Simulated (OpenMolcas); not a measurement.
**Single-point calculation of InNH2Cl (part 1 of 3)**

InNH2Cl, multiplicity 2, computed with revPBE/def2-SVP, UKS (OpenMolcas 26.06).

A bond length was changed on purpose from its optimised value.

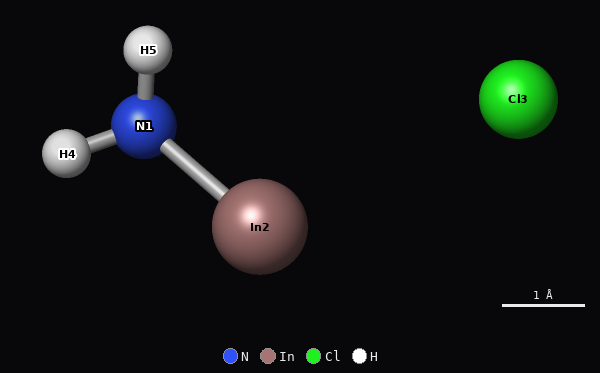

The structure (ball-and-stick view, seen at a tilt; atoms are numbered from 1 in the order of the input). Sticks mark near contacts.

### The input
```
* ClH2InN Kohn-Sham DFT

&GATEWAY
  BasLib=$CurrDir
  Coord=mol.xyz
  Basis=def2-SVP
  Group=NoSym

&SEWARD
  GridInput
  Grid=UltraFine
  End of Grid

&SCF
  UHF
  Spin=2
  KSDFT=revPBE
  Thresholds=1e-10 1e-07 1e-07 1e-05
  PrOrbitals=1 2
```

### File mol.xyz
```
5

N     -1.044142     1.305446    -1.079895
In    -1.313142    -0.720954    -0.739295
Cl     1.391500    -2.211500     1.018700
H     -1.901242     1.780646    -1.342695
H     -0.689242     1.760046    -0.242195
```

Run on 1 thread of Arm Neoverse V2, 24 GiB of memory available, shared host.

Command:
```bash
export MOLCAS_MEM=1860
pymolcas test.inp > test.log
```

### What the program printed
```
--- Start Module: gateway ---

                                              &GATEWAY

                       available to each process: 1.9 GB of memory, 1 thread

 Basis Set     1 Label: N.DEF2-SVP
 Basis set is read from library:.
 basistype.tbl is not found

 Basis Set     2 Label: IN.DEF2-SVP
 Basis set is read from library:.
 basistype.tbl is not found

 Basis Set     3 Label: CL.DEF2-SVP
 Basis set is read from library:.
 basistype.tbl is not found

 Basis Set     4 Label: H.DEF2-SVP
 Basis set is read from library:.
 basistype.tbl is not found

++    Symmetry information:
      ---------------------

                    Character Table for C1

                             E
                    a        1  x, y, xy, Rz, z, xz, Ry, yz, Rx, I
--

++    Basis set information:
      ----------------------

      Basis set label: N.DEF2-SVP.........

      Electronic valence basis set:
      ------------------
      Associated Effective Charge   7.000000 au
      Associated Actual Charge      7.000000 au
      Nuclear Model: Point charge

      Shell  nPrim  nBasis  Cartesian Spherical Contaminant
         s       7       3        X
         p       4       2        X
         d       1       1                 X

      Basis set label: IN.DEF2-SVP....ECP.....

      Electronic valence basis set:
      ------------------
      Associated Effective Charge  21.000000 au
      Associated Actual Charge     49.000000 au
      Nuclear Model: Point charge

      Shell  nPrim  nBasis  Cartesian Spherical Contaminant
         s      10       4        X
         p       7       4        X
         d       6       2                 X

      Pseudo Potential specification:
      =======================================

      Number of Core Electrons:  28

      Potential  nTerms
           H       2
         s-H       4
         p-H       6
         d-H       6

      Effective Core Potential specification:
      =======================================

      Basis set label: CL.DEF2-SVP.........

      Electronic valence basis set:
      ------------------
      Associated Effective Charge  17.000000 au
      Associated Actual Charge     17.000000 au
      Nuclear Model: Point charge

      Shell  nPrim  nBasis  Cartesian Spherical Contaminant
         s      10       4        X
         p       7       3        X
         d       1       1                 X

      Basis set label: H.DEF2-SVP.........

      Electronic valence basis set:
      ------------------
      Associated Effective Charge   1.000000 au
      Associated Actual Charge      1.000000 au
      Nuclear Model: Point charge

      Shell  nPrim  nBasis  Cartesian Spherical Contaminant
         s       4       2        X
         p       1       1        X
--

++    Molecular structure info:
      -------------------------

                    ************************************************
                    **** Cartesian Coordinates / bohr, angstrom ****
                    ************************************************

     Center  Label                x              y              z                     x              y              z
        1      N1              -1.973142       2.466935      -2.040706             -1.044142       1.305446      -1.079895
        2      IN2             -2.481479      -1.362406      -1.397065             -1.313142      -0.720954      -0.739295
        3      CL3              2.629554      -4.179129       1.925064              1.391500      -2.211500       1.018700
        4      H4              -3.592827       3.364933      -2.537326             -1.901242       1.780646      -1.342695
        5      H5              -1.302479       3.326005      -0.457682             -0.689242       1.760046      -0.242195

                    ***************************************
                    *    InterNuclear Distances / bohr    *
                    ***************************************

               1 N1            2 IN2           3 CL3           4 H4            5 H5
    1 N1       0.000000
    2 IN2      3.916188        0.000000
    3 CL3      9.004572        6.715142        0.000000
    4 H4       1.917396        4.988288       10.749131        0.000000
    5 H5       1.921914        4.924802        8.801443        3.093885        0.000000

                    *******************************************
                    *    InterNuclear Distances / angstrom    *
                    *******************************************

               1 N1            2 IN2           3 CL3           4 H4            5 H5
    1 N1       0.000000
    2 IN2      2.072358        0.000000
    3 CL3      4.765014        3.553500        0.000000
    4 H4       1.014642        2.639689        5.688195        0.000000
    5 H5       1.017033        2.606093        4.657523        1.637214        0.000000

                    **************************************
                    *    Valence Bond Angles / degree    *
                    **************************************
                          Atom centers                 Phi
                      4 H4       1 N1       5 H5       107.38
--

            Nuclear Potential Energy            123.51866200 au

--- Stop Module: gateway /rc=_RC_ALL_IS_WELL_ ---

--- Start Module: seward ---

                                              &SEWARD

                       available to each process: 1.9 GB of memory, 1 thread

               SEWARD will generate:
                  Multipole Moment integrals up to order  2
                  Kinetic Energy integrals
                  Nuclear Attraction integrals (point charge)
                  One-Electron Hamiltonian integrals modified with ECP contributions
                  Velocity integrals
                  Pseudo Potential integrals
                  Orbital angular momentum around ( -1.3608  -1.5757  -0.7523 )
                  Velocity quadrupole around ( -1.3608  -1.5757  -0.7523 )
                  Two-Electron Repulsion integrals

                   Integrals are discarded if absolute value <: 1.00E-14
                   Integral cutoff threshold is set to       <: 1.00E-16

            Nuclear Potential Energy            123.51866200 au

      Basis set specifications :
      Symmetry species         a
      Basis functions           68

--- Stop Module: seward /rc=_RC_ALL_IS_WELL_ ---
--- Module seward spent 1 second ---

--- Start Module: scf ---

                                                &SCF

                       available to each process: 1.9 GB of memory, 1 thread

++    Input section:
      --------------

      Header of the integral files:

      Cartesian coordinates in angstrom:
      -----------------------------------------------------
      No.  Label        X            Y            Z
      -----------------------------------------------------
       1   N1        -1.04414200   1.30544600  -1.07989500
       2   IN2       -1.31314200  -0.72095400  -0.73929500
       3   CL3        1.39150000  -2.21150000   1.01870000
       4   H4        -1.90124200   1.78064600  -1.34269500
       5   H5        -0.68924200   1.76004600  -0.24219500
      -----------------------------------------------------
      Nuclear repulsion energy =  123.51866200
--

++    Orbital specifications:
      -----------------------

      Symmetry species               1
                                     a
      Frozen orbitals                0
      Occupied orbitals alpha       24
      Occupied orbitals beta        23
      Secondary orbitals alpha      44
      Secondary orbitals beta       45
      Deleted orbitals               0
      Total number of orbitals      68
      Number of basis functions     68
--

      Molecular charge                           0.000

      Numerical integration parameters
      --------------------------------
      Radial quadrature type:                         MHL
      Size of radial grid:                            99
      Lebedev angular grid:                           41
      Angular grid pruned with the crowding factor:  1.00E+10
                                 and fading factor:  1.00E+01
      Screening threshold for integral computation:   1.00E-11
      Radial quadrature accuracy:                     1.00E-25
      Maximum batch size:                             128
      AO values are stored on disk
      The same grid will be used for all iterations.

      DFT functional specifications
      -----------------------------
      Using Libxc version: 6.2.2
      Please cite the following reference:
      S. Lehtola, C. Steigemann, M. J.T. Oliveira, and M. A.L. Marques.,  SoftwareX 7, 1–5 (2018) doi:10.1016/j.softx.2017.11.002

      * Revised PBE from Zhang & Yang
        - Y. Zhang and W. Yang.,  Phys. Rev. Lett. 80, 890 (1998) doi:10.1103/PhysRevLett.80.890
      * Perdew, Burke & Ernzerhof
        - J. P. Perdew, K. Burke, and M. Ernzerhof.,  Phys. Rev. Lett. 77, 3865 (1996) doi:10.1103/PhysRevLett.77.3865
        - J. P. Perdew, K. Burke, and M. Ernzerhof.,  Phys. Rev. Lett. 78, 1396 (1997) doi:10.1103/PhysRevLett.78.1396

++    Optimization specifications:
      ----------------------------

      SCF Algorithm: Conventional USCF
      D(i)-D(i-1) density differences are used
      Number of density matrices in core                 5
      Maximum number of NDDO SCF iterations            400
      Maximum number of HF SCF iterations              400
      Threshold for SCF energy change             1.00E-10
      Threshold for density matrix                1.00E-07
      Threshold for Fock matrix                   1.00E-07
      Threshold for linear dependence             1.00E-09
      Threshold at which DIIS is turned on        1.50E-01
      Maximum depth in the DIIS procedure                5
      Maximum depth in the BFGS Hessian update          30
      Threshold at which QNR/C2DIIS is turned on  7.50E-02
      Threshold for Norm(delta) (QNR/C2DIIS)      1.00E-05
      All orbitals punched on: UHFORB
--

      Input vectors read from INPORB
      Orbital file label: *Guess orbitals

++ Convergence information
                               UHF REVPBE     iterations: Energy and convergence statistics

Iter     Tot. REVPBE     One-elec.       Two-elec.     Energy      Max Dij or  Max Fij      DNorm      TNorm      AccCon     Time
         Energy          Energy          Energy        Change      Delta Norm                                                in Sec.
   1  -687.365400202 -1324.141603129   513.257540927   0.00E+00    5.76E-01*   1.85E+01*    2.02E+01   1.67E+02   None         1.
   2  -698.511988278 -1331.475269523   509.444619245  -1.11E+01*   3.19E-01*   7.01E-01*    1.61E+01   1.66E+02   EDIIS        1.
   3  -576.922853443 -1284.087276876   583.645761434   1.22E+02*   4.79E-01*   1.85E-01*    2.49E+01   1.66E+02   EDIIS        1.
   4  -703.174840351 -1361.306905221   534.613402870  -1.26E+02*   5.20E-01*   2.37E-01*    9.61E+00   1.70E+02   EDIIS        1.
   5  -702.427084321 -1333.339229436   507.393483115   7.48E-01*   3.19E-01*   1.25E-01*    7.00E+00   1.64E+02   EDIIS        1.
   6  -705.919876694 -1342.986350551   513.547811857  -3.49E+00*   8.36E-01*   7.21E-02*    5.11E+00   1.67E+02   EDIIS        1.
   7  -705.151218600 -1346.591816057   517.921935457   7.69E-01*   4.40E-01*   5.36E-02*    3.02E+00   1.67E+02   EDIIS        1.
   8  -705.896371294 -1347.095172924   517.680139629  -7.45E-01*   4.97E-01*   2.10E-02*    1.78E+00   1.67E+02   EDIIS        1.
   9  -705.929733161 -1344.024440852   514.576045691  -3.34E-02*   2.41E-01*   1.67E-02*    1.93E+00   1.67E+02   EDIIS        1.
  10  -706.008686502 -1345.866747152   516.339398650  -7.90E-02*   1.67E-01*   1.41E-02*    1.21E+00   1.67E+02   EDIIS        1.
  11  -706.020335776 -1344.740650938   515.201653163  -1.16E-02*   7.27E-02*   9.34E-03*    6.37E-01   1.67E+02   EDIIS        1.
  12  -706.030450093 -1345.334980346   515.785868254  -1.01E-02*   7.46E-02*   3.92E-03*    2.73E-01   1.67E+02   c2DIIS       1.
  13  -706.030884573 -1345.130212364   515.580665791  -4.34E-04*   3.28E-01*   3.46E-03*    1.20E-01   1.67E+02   QNRc2DIIS    1.
  14  -706.022178237 -1345.342364767   515.801524531   8.71E-03*   3.44E-01*   4.22E-02*    3.54E-01   1.67E+02   QNRc2DIIS    1.
  15  -706.030799508 -1345.098134837   515.548673329  -8.62E-03*   8.19E-02*   4.10E-03*    3.56E-01   1.67E+02   QNRc2DIIS    1.
  16  -706.031191169 -1345.220027784   515.670174615  -3.92E-04*   2.75E-02*   2.05E-03*    1.02E-01   1.67E+02   QNRc2DIIS    1.
  17  -706.031229759 -1345.126950045   515.577058286  -3.86E-05*   2.46E-02*   4.59E-04*    3.34E-02   1.67E+02   QNRc2DIIS    1.
  18  -706.031235509 -1345.182469364   515.632571856  -5.75E-06*   1.03E-02*   3.49E-04*    2.97E-02   1.67E+02   QNRc2DIIS    1.
  19  -706.031238248 -1345.166733031   515.616832783  -2.74E-06*   7.27E-03*   2.10E-04*    1.27E-02   1.67E+02   QNRc2DIIS    1.
  20  -706.031238654 -1345.164300720   515.614400066  -4.06E-07*   4.04E-03*   4.44E-05*    8.29E-03   1.67E+02   QNRc2DIIS    1.
  21  -706.031238722 -1345.165383185   515.615482463  -6.75E-08*   1.37E-03*   3.23E-05*    4.57E-03   1.67E+02   QNRc2DIIS    1.
  22  -706.031238742 -1345.165325895   515.615425153  -2.00E-08*   1.59E-03*   2.30E-05*    1.51E-03   1.67E+02   QNRc2DIIS    1.
  23  -706.031238754 -1345.165547370   515.615646615  -1.25E-08*   1.18E-03*   1.11E-05*    1.76E-03   1.67E+02   QNRc2DIIS    1.
  24  -706.031238758 -1345.165376864   515.615476106  -3.76E-09*   2.48E-04*   3.40E-06*    1.29E-03   1.67E+02   QNRc2DIIS    1.
  25  -706.031238759 -1345.165382719   515.615481960  -6.01E-10*   4.89E-05*   9.33E-07*    2.81E-04   1.67E+02   QNRc2DIIS    1.
  26  -706.031238759 -1345.165400688   515.615499929  -2.79E-11    8.81E-06    4.24E-07*    5.60E-05   1.67E+02   QNRc2DIIS    1.
  27  -706.031238759 -1345.165386834   515.615486075  -5.46E-12    2.00E-06    1.31E-07*    1.20E-05   1.67E+02   QNRc2DIIS    1.
  28  -706.031238759 -1345.165389118   515.615488359   1.02E-12*   4.91E-07    3.15E-08     2.95E-06   1.67E+02   QNRc2DIIS    1.
  29  -706.031238759 -1345.165389681   515.615488923  -5.68E-13    1.83E-07    1.56E-08     7.01E-07   1.67E+02   QNRc2DIIS    1.

       Convergence after  29 Iterations
--
```

The OpenMolcas run behind this (5 atoms in its input) took 31 s of wall time on one thread of Arm Neoverse V2. The machine was shared with other jobs.
